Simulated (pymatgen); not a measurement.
# Na₃Sc₂P₃O₁₂: X-ray and neutron lines compared

Na₃Sc₂P₃O₁₂ (space group R3̄c, No. 167), a = 9.027 Å and c = 22.109 Å (computed by DFT). The two patterns below are simulations from the same structure, for Cu Kα₁ radiation (1.5406 Å) and neutrons of 1.909 Å (without magnetic scattering). The axis d doesn’t depend on the wavelength, so lines of the same planes stand at the same place.

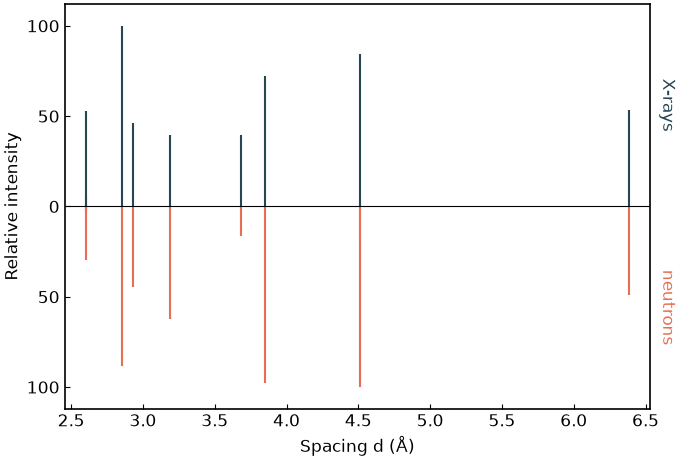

In the range that both cover, (116) (d = 2.854 Å) is the strongest line with X-rays and (104) (d = 4.513 Å) with neutrons. (113) goes from 72 % with X-rays to 98 % with neutrons. X-rays scatter from electrons, so Sc with 21 of them outweighs O with 8, and the atoms' scattering falls off towards small d. Neutrons scatter from nuclei, without such a fall-off, and with scattering lengths that have nothing to do with the number of electrons: 12.3 fm for Sc, 5.1 fm for P, 3.6 fm for Na and 5.8 fm for O. The X-ray pattern was computed with B factors of 1.2 to 1.6 Å², the neutron pattern with the atoms at rest. Both patterns are scaled to their strongest line in the range shown; lines under about 2 % are missing. The run says nothing on whether this crystal structure is the stable one.

Run times and hardware (pymatgen, Na3Sc2P3O12), all on 1 thread of Arm Neoverse V2, shared host:

| run | wall time |
| --- | --- |
| X-ray powder pattern | 1.2 s |
| neutron powder pattern | 1.2 s |
